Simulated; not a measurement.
# BaCr₂As₂: crystal structure

BaCr₂As₂ in the tetragonal space group I4/mmm; a = 3.743 Å and c = 13.691 Å. The picture shows the structure after relaxing cell and atoms with LDA.

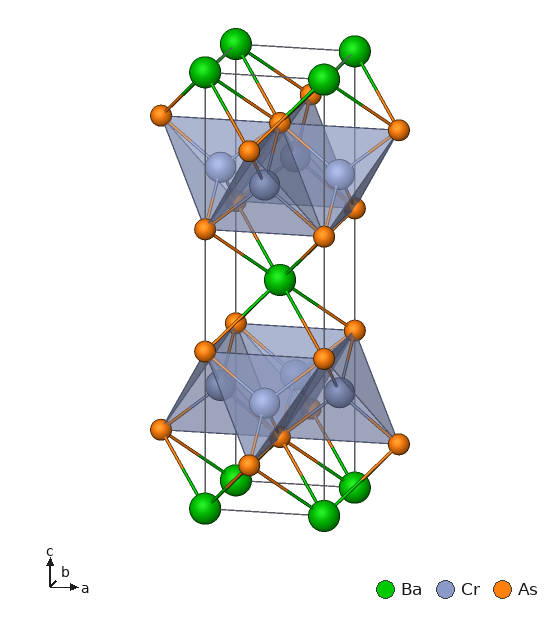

The Cr atoms sit inside the shaded polyhedra. Thin lines mark the conventional cell. Atoms beyond the cell are drawn where they complete the neighbours of those inside.

Around each Ba lie eight As, at the corners of a cube, 3.27 Å away. Around each Cr lie four As, at the corners of a distorted tetrahedron, 2.40 Å away. The BaAs₈ cubes share faces and edges with one another. The CrAs₄ tetrahedra share edges and corners with one another. Each As is bound to four Ba and four Cr. The bonds link all atoms into one three-dimensional net.

With 2 formula units in a cell of 191.8 Å³ the density is 6.77 g/cm³.

Run time: 9.8 min on 4 threads of Arm Neoverse V1, shared host (cell relaxation, LDA, spin-polarised, BaCr2As2, 5 atoms, k-mesh 10×10×10, cutoff 420 eV).
